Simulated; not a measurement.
Run report: Al3Cu11, single-point calculation

System: Al3Cu11 (slab, 14 atoms in the cell).
Method: DFT PBEsol+D3(BJ), scalar-relativistic, plane waves, PAW, no spin polarisation.

The structure derives from a Materials Project entry. It belongs to a series of runs on one base structure; here: the slab alone at its places under the adsorbate. Figures and captions count atoms from 1; the log counts them from 0 in places.

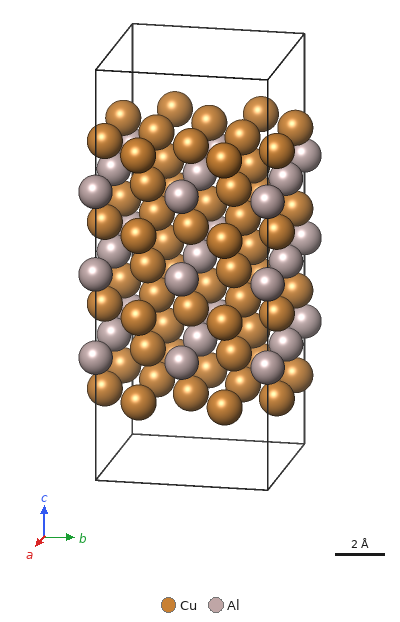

**Figure 1.** The structure as given in the input (spheres-only view of the 2 × 2 repeat of the cell, with the vacuum cut short, seen slightly off an axis). An atom can appear more than once, as a periodic image.

Input file
```yaml
crystal:
  lattice:
    - [3.63737667, 0.0, 0.0]
    - [0.0, 3.63737667, 0.0]
    - [0.0, 0.0, 30.0221300222]
  atoms:
    - { symbol: Cu, position: [0.5, 0.0, 0.2831244816] }
    - { symbol: Cu, position: [0.0, 0.5, 0.2831244816] }
    - { symbol: Al, position: [0.0, 0.0, 0.3437027396] }
    - { symbol: Cu, position: [0.5, 0.5, 0.3437027396] }
    - { symbol: Cu, position: [0.5, 0.0, 0.4042809976] }
    - { symbol: Cu, position: [0.0, 0.5, 0.4042809976] }
    - { symbol: Al, position: [-0.0004989665, -0.0007210468, 0.4626974156] }
    - { symbol: Cu, position: [0.5004378788, 0.5001294475, 0.462834957] }
    - { symbol: Cu, position: [0.4989400582, -3.10484e-05, 0.5212763172] }
    - { symbol: Cu, position: [0.0005481773, 0.4985366026, 0.5212998758] }
    - { symbol: Al, position: [-0.0011616384, -0.0017797127, 0.5807575353] }
    - { symbol: Cu, position: [0.5007353088, 0.4998724286, 0.5791991679] }
    - { symbol: Cu, position: [0.4931607076, -0.0012773554, 0.6367073029] }
    - { symbol: Cu, position: [-0.0002798336, 0.4934319778, 0.6362878389] }
basis:
  ecutwfc: 600.0
  fft_grid_basis: typed
kpoints:
  mp_grid: { grid: [7, 7, 1] }
hamiltonian:
  xc: pbesol
  dispersion: d3bj
  pseudopotentials: { kind: paw }
scf:
  occupations: { method: gaussian, width: 0.1 }
output:
  forces: true
  eigenvalues: true
  write_density: true
  volumetric_format: npy
efield:
  axis: 3
  dipole_correction: true
  ramp_width: 0.04
```

Run as:
```bash
dft run input.yaml --threads 4 --pin off --max-ram 8847MiB --backend cpu --events-out ev --progress --plain --runs-dir out
```

Output
```
Engine: dft, x86_64-unknown-linux-gnu
Pseudopotentials: kind: paw
Pseudopotential: Cu, paw, valence charge 19, recommended cutoff 420 eV (normal), Cu.paw
Pseudopotential: Al, paw, valence charge 3, recommended cutoff 420 eV (normal), Al.paw
Functional definition: PBEsol
  exchange = pbesol_x
  correlation = pbesol_c
Crystal: 14 atoms, lattice volume = 397.208 Å³
Basis set: ecut = 600 eV, 13271 PW (Γ), exchange–correlation on 60×60×480 points (8 copies of the dense FFT grid, shifted against one another)
Bands: 131, of which v1, the nominal top of the filled ones, is band 109 counted from 1 (108 counted from 0)
Symmetry: 1 space group operations
Space group: P1 (ITA 1), of the structure as read, at distance tolerance 7.4e-5 Å
k-points: 25 of 49 (time reversal used)
Non-local potential: Cu, projectors of the file, l = 0: 3, l = 1: 2, l = 2: 3, l = 3: 1
Non-local potential: Al, projectors of the file, l = 0: 2, l = 1: 2, l = 2: 1
PAW form: soft (Blöchl's): semilocal exchange-correlation on the pseudo side does not see the compensation charge
PAW frozen core: Cu, regenerated for the run's functional, and the local potential with it (the file was generated under x = pbe(κ = 0.804, μ = 0.2195149727645171), c = pbe(β = 0.06672455060314922))
PAW frozen core: Al, regenerated for the run's functional, and the local potential with it (the file was generated under x = pbe(κ = 0.804, μ = 0.2195149727645171), c = pbe(β = 0.06672455060314922))
PAW one-centre angular grid: Cu, 590 points (default); XC on 64 Gauss nodes
PAW one-centre angular grid: Al, 110 points (default); XC on 64 Gauss nodes
Initial density: superposition of atomic densities (neutral atoms: chi_scale 0, normalization atom), corrected by the library's trained network
Initial wavefunctions: pseudopotential atomic-orbital guess
Functional: x = pbesol(κ = 0.804, μ = 0.12345679012345678), c = pbesol(β = 0.046)
SCF iter   1: F=—  HF=-74055.005809 eV  |F-HF|=—  |Δ(HF+E_count)|=         —  Δρ=7.86e-3  dr2=1.65e-1  ethr=1.77e-3  p=0.007 e·Å  D=3.01e-3 V/Å  ΔV_dip=-0.09 eV  dr2_dipole=1.84e-2  V_vac-E_F(+/−)=4.54/4.63 eV  ⟨swp⟩=9.3  Hψ=15371  notcnv=0  defer=139
efield: sawtooth ramp at fractional position 0.9399 (placed from the atoms, in the widest stretch of the axis that holds none; the zero of the levels goes with the place), width 0.0400; the density the first Hamiltonian is built on has a dipole p = 0.007 e·Å; the dipole correction subtracts the counter field D = 3.01e-3 V/Å, which shifts the + side's vacuum level by -0.09 eV against the − side's; the planar-averaged density in the ramp window peaks in size at 9.3e-6 e/Å³
preconditioner: auto → LDOS  [metal: Δε(μ)=0.117 eV  Ē_g=8.063 eV  σ=0.100 eV  W_gap=0.46  n_scr=102 (ndim 8)  ℏωp=21.2 eV  f_vac=0.547  D(μ)=5.25/eV (n_scr^D=14)  β→1.0]
SCF iter   2: F=—  HF=-74055.266126 eV  |F-HF|=—  |Δ(HF+E_count)|=   2.60e-1  Δρ=2.23e-2  dr2=1.09e0  ethr=7.56e-5  p=0.006 e·Å  D=2.58e-3 V/Å  ΔV_dip=-0.08 eV  dr2_dipole=6.66e-4  V_vac-E_F(+/−)=4.58/4.66 eV  ⟨swp⟩=3.0  Hψ=7899  notcnv=0  defer=356
SCF iter   3: F=—  HF=-74054.985532 eV  |F-HF|=—  |Δ(HF+E_count)|=   2.81e-1  Δρ=2.43e-3  dr2=1.85e-2  ethr=7.56e-5  p=0.006 e·Å  D=2.82e-3 V/Å  ΔV_dip=-0.08 eV  dr2_dipole=7.81e-4  V_vac-E_F(+/−)=4.48/4.57 eV  ⟨swp⟩=2.6  Hψ=6108  notcnv=0  defer=356
SCF iter   4: F=—  HF=-74054.982981 eV  |F-HF|=—  |Δ(HF+E_count)|=   2.55e-3  Δρ=1.35e-3  dr2=4.70e-3  ethr=8.47e-6  p=0.006 e·Å  D=2.89e-3 V/Å  ΔV_dip=-0.09 eV  dr2_dipole=1.15e-4  V_vac-E_F(+/−)=4.48/4.57 eV  ⟨swp⟩=2.2  Hψ=5314  notcnv=0  defer=356
SCF iter   5: F=—  HF=-74054.982334 eV  |F-HF|=—  |Δ(HF+E_count)|=   6.47e-4  Δρ=6.92e-4  dr2=1.46e-3  ethr=2.16e-6  p=0.006 e·Å  D=2.91e-3 V/Å  ΔV_dip=-0.09 eV  dr2_dipole=1.04e-4  V_vac-E_F(+/−)=4.48/4.57 eV  ⟨swp⟩=2.1  Hψ=4722  notcnv=0  defer=356
SCF iter   6: F=—  HF=-74054.982122 eV  |F-HF|=—  |Δ(HF+E_count)|=   2.12e-4  Δρ=1.33e-4  dr2=7.45e-5  ethr=6.71e-7  p=0.006 e·Å  D=2.86e-3 V/Å  ΔV_dip=-0.09 eV  dr2_dipole=1.13e-5  V_vac-E_F(+/−)=4.48/4.56 eV  ⟨swp⟩=2.2  Hψ=4439  notcnv=0  defer=356
SCF iter   7: F=—  HF=-74054.982175 eV  |F-HF|=—  |Δ(HF+E_count)|=   5.31e-5  Δρ=6.10e-5  dr2=1.74e-5  ethr=3.42e-8  p=0.006 e·Å  D=2.85e-3 V/Å  ΔV_dip=-0.09 eV  dr2_dipole=3.05e-6  V_vac-E_F(+/−)=4.48/4.56 eV  ⟨swp⟩=2.4  Hψ=5480  notcnv=0  defer=356
SCF iter   8: F=—  HF=-74054.982175 eV  |F-HF|=—  |Δ(HF+E_count)|=   2.05e-7  Δρ=2.15e-5  dr2=2.33e-6  ethr=8.00e-9  p=0.006 e·Å  D=2.82e-3 V/Å  ΔV_dip=-0.08 eV  dr2_dipole=3.03e-7  V_vac-E_F(+/−)=4.48/4.56 eV  ⟨swp⟩=2.0  Hψ=4112  notcnv=0  defer=356
SCF iter   9: F=—  HF=-74054.982175 eV  |F-HF|=—  |Δ(HF+E_count)|=   5.37e-7  Δρ=1.67e-5  dr2=1.12e-6  ethr=1.07e-9  p=0.006 e·Å  D=2.81e-3 V/Å  ΔV_dip=-0.08 eV  dr2_dipole=1.29e-7  V_vac-E_F(+/−)=4.48/4.56 eV  ⟨swp⟩=2.3  Hψ=5004  notcnv=0  defer=356
SCF iter  10: F=—  HF=-74054.982175 eV  |F-HF|=—  |Δ(HF+E_count)|=   8.81e-8  Δρ=5.14e-6  dr2=1.24e-7  ethr=5.15e-10  p=0.006 e·Å  D=2.80e-3 V/Å  ΔV_dip=-0.08 eV  dr2_dipole=4.15e-9  V_vac-E_F(+/−)=4.48/4.56 eV  ⟨swp⟩=2.1  Hψ=4348  notcnv=0  defer=356
SCF iter  11: F=-74054.982175 eV  HF=-74054.982175 eV  |F-HF|=2.16e-8  |Δ(HF+E_count)|=   9.98e-8  Δρ=3.38e-6  dr2=5.46e-8  ethr=4.59e-11  p=0.006 e·Å  D=2.79e-3 V/Å  ΔV_dip=-0.08 eV  dr2_dipole=3.34e-10  V_vac-E_F(+/−)=4.48/4.56 eV  ⟨swp⟩=16.7  Hψ=17934  notcnv=0
SCF 1 converged in 11 iterations: F = -74054.982175 eV  dr2 = 5.46e-8
  greatest PAW one-centre occupation: 1.000 electrons in one spin orbital (limit 2), on the Cu atom at site 1 (counted from 0), in its partial waves of l = 0
```

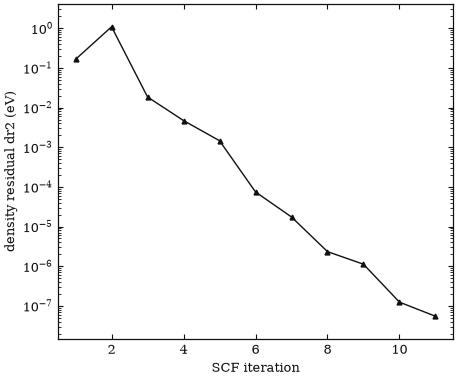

**Figure 2.** Convergence of the self-consistent field: density residual dr2 against the SCF iteration. The residual comes down, with one marked jump up, by a factor of about 7, at step 2.

```
SCF converged after 11 iterations
Free energy (F): -74054.982175 eV
Harris-Foulkes:  -74054.982175 eV  (|F-HF|=2.16e-8)
Internal energy: -74054.954422 eV  (E = F + TS)
E sigma→0 (E₀):  -74054.968298 eV
Entropy (-TS):   -0.027754 eV (-1.982 meV/atom)
Fermi energy:    4.006745 eV
Dipole field:    D = 0.002806 V/Å  (p = 0.006160 e·Å, saw-weighted, corrected)
Work function:   Φ+ = 4.4751 eV   Φ− = 4.5593 eV
Levels:          The Fermi level and band energies are counted from a zero that moves with the ramp; work functions are not
--- Per-component energies (eV) ---
  E_band       = -6708.140620
  E_kinetic    = 3378.663946
  E_local      = -590096.723109  (includes V_loc(G=0)·N_el)
  E_nonlocal   = 4342.176170
  E_hartree    = 290995.928350
  E_xc         = -1100.335451
  E_vxc        = -1360.369847  (∫ρ·V_xc dr)
  E_paw        = -19258.249290  (= ΣΔE_a)
  E_vpaw       = -4963.639974  (= ΣTr[D̂ρ^β])
  E_aug_tail   = 0.001403  (compensation charges beyond the density's cutoff)
  E_efield     = 0.000009  (sawtooth field / dipole correction)
  E_vefield    = -0.029137  (∫n·V_field dr)
  E_ewald      = 237686.854294
  E_disp       = -5.596384  (pairwise vdW)
  E_core_change = 2.325641  (= ΣΔE_core)
  E_smearing   = -0.027754  (= −TS)
  E_closure    = -0.000000  (closes the sum)
  Σ components = -74054.982175   (vs F -74054.982175, Δ=0.00e0)
--- Forces (eV/Å), atoms counted from 1 ---
  atom   1  Cu     0.00034931    -0.00028451     0.51330764
  atom   2  Cu    -0.00035239     0.00025371     0.51320549
  atom   3  Al     0.00034981     0.00010672    -0.45234699
  atom   4  Cu    -0.00098339    -0.00090198    -0.04972911
  atom   5  Cu    -0.00326342    -0.00056037    -0.26258823
  atom   6  Cu     0.00171341    -0.00538126    -0.26330391
  atom   7  Al     0.01137038     0.01047878    -0.00384714
  atom   8  Cu    -0.01316975    -0.01202641    -0.00726033
  atom   9  Cu     0.01938973    -0.01687749     0.01259246
  atom  10  Cu    -0.01882771     0.01785802     0.01150578
  atom  11  Al    -0.03463981    -0.02867841    -0.01181055
  atom  12  Cu    -0.02562627    -0.02208021    -0.00009059
  atom  13  Cu     0.11482560    -0.03861997    -0.03575832
  atom  14  Cu    -0.05113572     0.09671361     0.03601560
  max |Σ_I F_I| component: 1.08e-4 eV/Å
--- Band table (eV; the first three rows and the last of 25) ---
  k-point 0: bands = ["-109.0721", "-109.0631", "-109.0361", "-109.0232", "-109.0160", "-108.9063", "-108.8231", "-108.3331", "-108.3132", "-108.1636", "-108.1552", "-66.6409", "-66.6401", "-66.6277", "-66.6135", "-66.5971", "-66.5969", "-66.5839", "-66.5839", "-66.5799", "-66.5654", "-66.5037", "-66.5029", "-66.4868", "-66.4533", "-66.4530", "-66.4522", "-66.4517", "-66.3768", "-66.3767", "-66.3645", "-66.2719", "-65.9127", "-65.8963", "-65.8629", "-65.8431", "-65.8091", "-65.7948", "-65.7317", "-65.7317", "-65.6933", "-65.6847", "-65.6485", "-65.6485", "-6.8199", "-6.0541", "-5.0483", "-3.3453", "-2.0448", "-1.5780", "-1.2881", "-1.0358", "-0.9940", "-0.9557", "-0.7898", "-0.7886", "-0.7874", "-0.6494", "-0.6492", "-0.5914", "-0.5648", "-0.3142", "-0.2217", "-0.0887", "-0.0827", "-0.0755", "-0.0190", "0.1432", "0.1433", "0.1848", "0.4332", "0.4346", "0.5253", "0.7508", "0.7527", "0.7723", "0.7911", "0.8302", "0.9119", "0.9140", "1.1265", "1.1446", "1.1997", "1.2285", "1.2336", "1.2629", "1.3237", "1.4414", "1.4508", "1.4968", "1.5493", "1.5496", "1.7319", "1.7788", "1.8116", "1.8218", "1.8248", "1.9263", "1.9688", "1.9697", "2.0062", "2.0796", "2.1781", "2.4208", "2.5846", "3.6449", "3.9121", "3.9124", "4.3297", "5.1015", "5.1020", "6.5338", "6.5351", "8.1735", "8.1752", "8.2241", "8.2439", "8.4077", "8.4940", "8.6485", "8.7220", "8.9750", "9.1651", "9.6907", "9.8085", "10.1110", "10.1120", "10.1860", "11.0960", "11.3995", "11.7641"]
  k-point 1: bands = ["-109.0716", "-109.0635", "-109.0360", "-109.0230", "-109.0164", "-108.9063", "-108.8231", "-108.3329", "-108.3134", "-108.1632", "-108.1556", "-66.6402", "-66.6391", "-66.6276", "-66.6152", "-66.5961", "-66.5959", "-66.5867", "-66.5843", "-66.5760", "-66.5645", "-66.5064", "-66.5044", "-66.4861", "-66.4537", "-66.4527", "-66.4526", "-66.4522", "-66.3770", "-66.3767", "-66.3642", "-66.2718", "-65.9119", "-65.8950", "-65.8628", "-65.8432", "-65.8104", "-65.7957", "-65.7305", "-65.7303", "-65.6929", "-65.6851", "-65.6498", "-65.6498", "-6.5846", "-5.8257", "-4.8362", "-3.1380", "-1.8851", "-1.5363", "-1.2151", "-1.0846", "-0.9393", "-0.8615", "-0.7830", "-0.7818", "-0.7645", "-0.6942", "-0.6092", "-0.6086", "-0.5442", "-0.3245", "-0.2361", "-0.1077", "-0.0683", "-0.0245", "-0.0110", "0.1182", "0.1672", "0.1820", "0.3996", "0.4059", "0.4935", "0.6387", "0.7028", "0.7648", "0.7982", "0.8423", "0.8931", "0.9421", "0.9915", "1.1184", "1.1340", "1.2088", "1.2328", "1.2676", "1.3337", "1.3691", "1.4445", "1.4693", "1.4731", "1.5474", "1.5809", "1.6372", "1.6534", "1.7749", "1.7826", "1.8462", "1.8893", "1.9474", "1.9578", "2.1221", "2.2380", "2.3946", "2.4774", "2.8962", "3.8847", "4.0155", "4.3893", "4.7599", "5.0012", "5.4823", "6.4884", "6.8465", "7.9636", "8.4226", "8.5182", "8.5820", "8.6360", "8.8213", "9.1395", "9.3924", "10.0132", "10.0453", "10.0673", "10.3903", "10.4617", "10.6963", "11.3042", "11.5981", "11.6411"]
  k-point 2: bands = ["-109.0704", "-109.0647", "-109.0358", "-109.0221", "-109.0175", "-108.9063", "-108.8231", "-108.3325", "-108.3138", "-108.1621", "-108.1568", "-66.6385", "-66.6369", "-66.6276", "-66.6185", "-66.5938", "-66.5936", "-66.5882", "-66.5855", "-66.5732", "-66.5611", "-66.5134", "-66.5061", "-66.4857", "-66.4551", "-66.4545", "-66.4528", "-66.4509", "-66.3775", "-66.3767", "-66.3636", "-66.2716", "-65.9101", "-65.8920", "-65.8623", "-65.8435", "-65.8136", "-65.7979", "-65.7275", "-65.7272", "-65.6916", "-65.6863", "-65.6532", "-65.6530", "-5.8931", "-5.1568", "-4.2220", "-2.5660", "-2.0049", "-1.5185", "-1.4810", "-1.1774", "-1.0675", "-0.8200", "-0.7481", "-0.7095", "-0.6971", "-0.5434", "-0.5340", "-0.4528", "-0.4298", "-0.3177", "-0.1853", "-0.1515", "-0.1267", "-0.0691", "0.0709", "0.1351", "0.1823", "0.2493", "0.4228", "0.4517", "0.4781", "0.4976", "0.6140", "0.7176", "0.7243", "0.7395", "0.8974", "0.9083", "0.9697", "1.0145", "1.0301", "1.1091", "1.1222", "1.1454", "1.1635", "1.2494", "1.3082", "1.3222", "1.3962", "1.4215", "1.4261", "1.4982", "1.5493", "1.6426", "1.6958", "1.7080", "1.7753", "1.7968", "1.8481", "1.9476", "1.9612", "2.0508", "2.1365", "2.3983", "3.2894", "3.3050", "4.3283", "4.8975", "5.5036", "5.7775", "5.8132", "6.4562", "7.5325", "7.6829", "8.6360", "9.1290", "9.3244", "9.4148", "9.4304", "9.7253", "9.8491", "9.8746", "10.6921", "10.8261", "10.8376", "11.0750", "11.2076", "11.6055", "12.0865"]
  k-point 24: bands = ["-109.0684", "-109.0665", "-109.0355", "-109.0207", "-109.0192", "-108.9063", "-108.8231", "-108.3322", "-108.3141", "-108.1603", "-108.1586", "-66.6482", "-66.6283", "-66.6238", "-66.6217", "-66.6028", "-66.5901", "-66.5888", "-66.5781", "-66.5694", "-66.5575", "-66.5289", "-66.4984", "-66.4895", "-66.4597", "-66.4564", "-66.4524", "-66.4438", "-66.3780", "-66.3769", "-66.3631", "-66.2713", "-65.9141", "-65.8838", "-65.8618", "-65.8438", "-65.8226", "-65.7935", "-65.7368", "-65.7126", "-65.6898", "-65.6881", "-65.6679", "-65.6440", "-4.6104", "-3.9426", "-3.1796", "-3.1053", "-2.5178", "-1.9848", "-1.7511", "-1.1283", "-0.8573", "-0.8120", "-0.6997", "-0.6511", "-0.4649", "-0.4223", "-0.3967", "-0.3379", "-0.3091", "-0.2049", "-0.1749", "-0.1305", "-0.0099", "0.0419", "0.0854", "0.1346", "0.2438", "0.2766", "0.3391", "0.4536", "0.4841", "0.5331", "0.5580", "0.6858", "0.7183", "0.7480", "0.8143", "0.8298", "0.8773", "0.9440", "1.0206", "1.0428", "1.0750", "1.0935", "1.1314", "1.1746", "1.1936", "1.2128", "1.2251", "1.2894", "1.3435", "1.3601", "1.4152", "1.4383", "1.4857", "1.5633", "1.6089", "1.7154", "1.7446", "1.8173", "1.8706", "1.9060", "1.9872", "2.1208", "2.9806", "3.0123", "4.0585", "4.3624", "5.2957", "5.4633", "6.1525", "6.6410", "7.1077", "7.2462", "7.5123", "7.7661", "7.9826", "8.6927", "8.7971", "9.2926", "10.2478", "10.4088", "10.7053", "10.7946", "11.0093", "11.3631", "11.8186", "11.9402", "12.0674"]
```

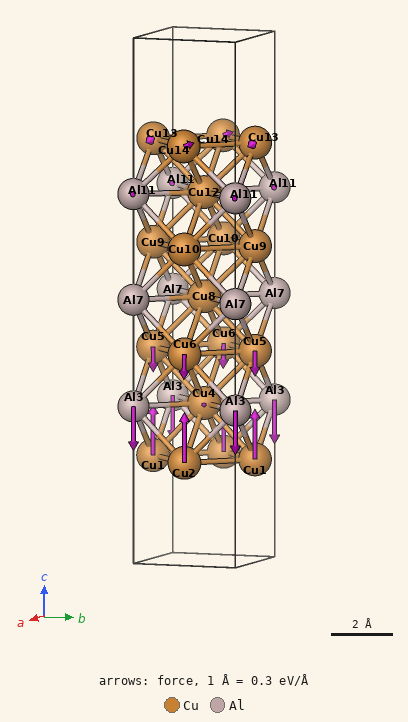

**Figure 3.** Forces on the atoms as pink arrows (ball-and-stick view of the cell of the calculation, with the vacuum cut short, seen slightly off an axis; atoms are numbered from 1 in the order of the input); the smallest are left out. The largest act on Cu1, Cu2 (0.51 eV/Å); Al3 (0.45 eV/Å); Cu5, Cu6 (0.26 eV/Å). The geometry is not a stationary point of this energy.

Key numbers

| quantity | value |
| --- | --- |
| outcome | converged |
| electrons treated | 218 |
| free energy | −74054.9822 eV |
| work function, top face | 4.48 eV |
| work function, bottom face | 4.56 eV |
| Fermi energy | 4.007 eV |
| gap on the k-point mesh | none (metallic) |
| work function (upper face) | 4.48 eV |
| largest force (length of the vector) | 0.513 eV/Å |
| hardware | 4 threads of AMD EPYC (Zen 3), 32 GiB of memory available, shared host |
| wall time | 2.1 min (CPU time 7.9 min) |
| peak memory | 2.8 GiB |
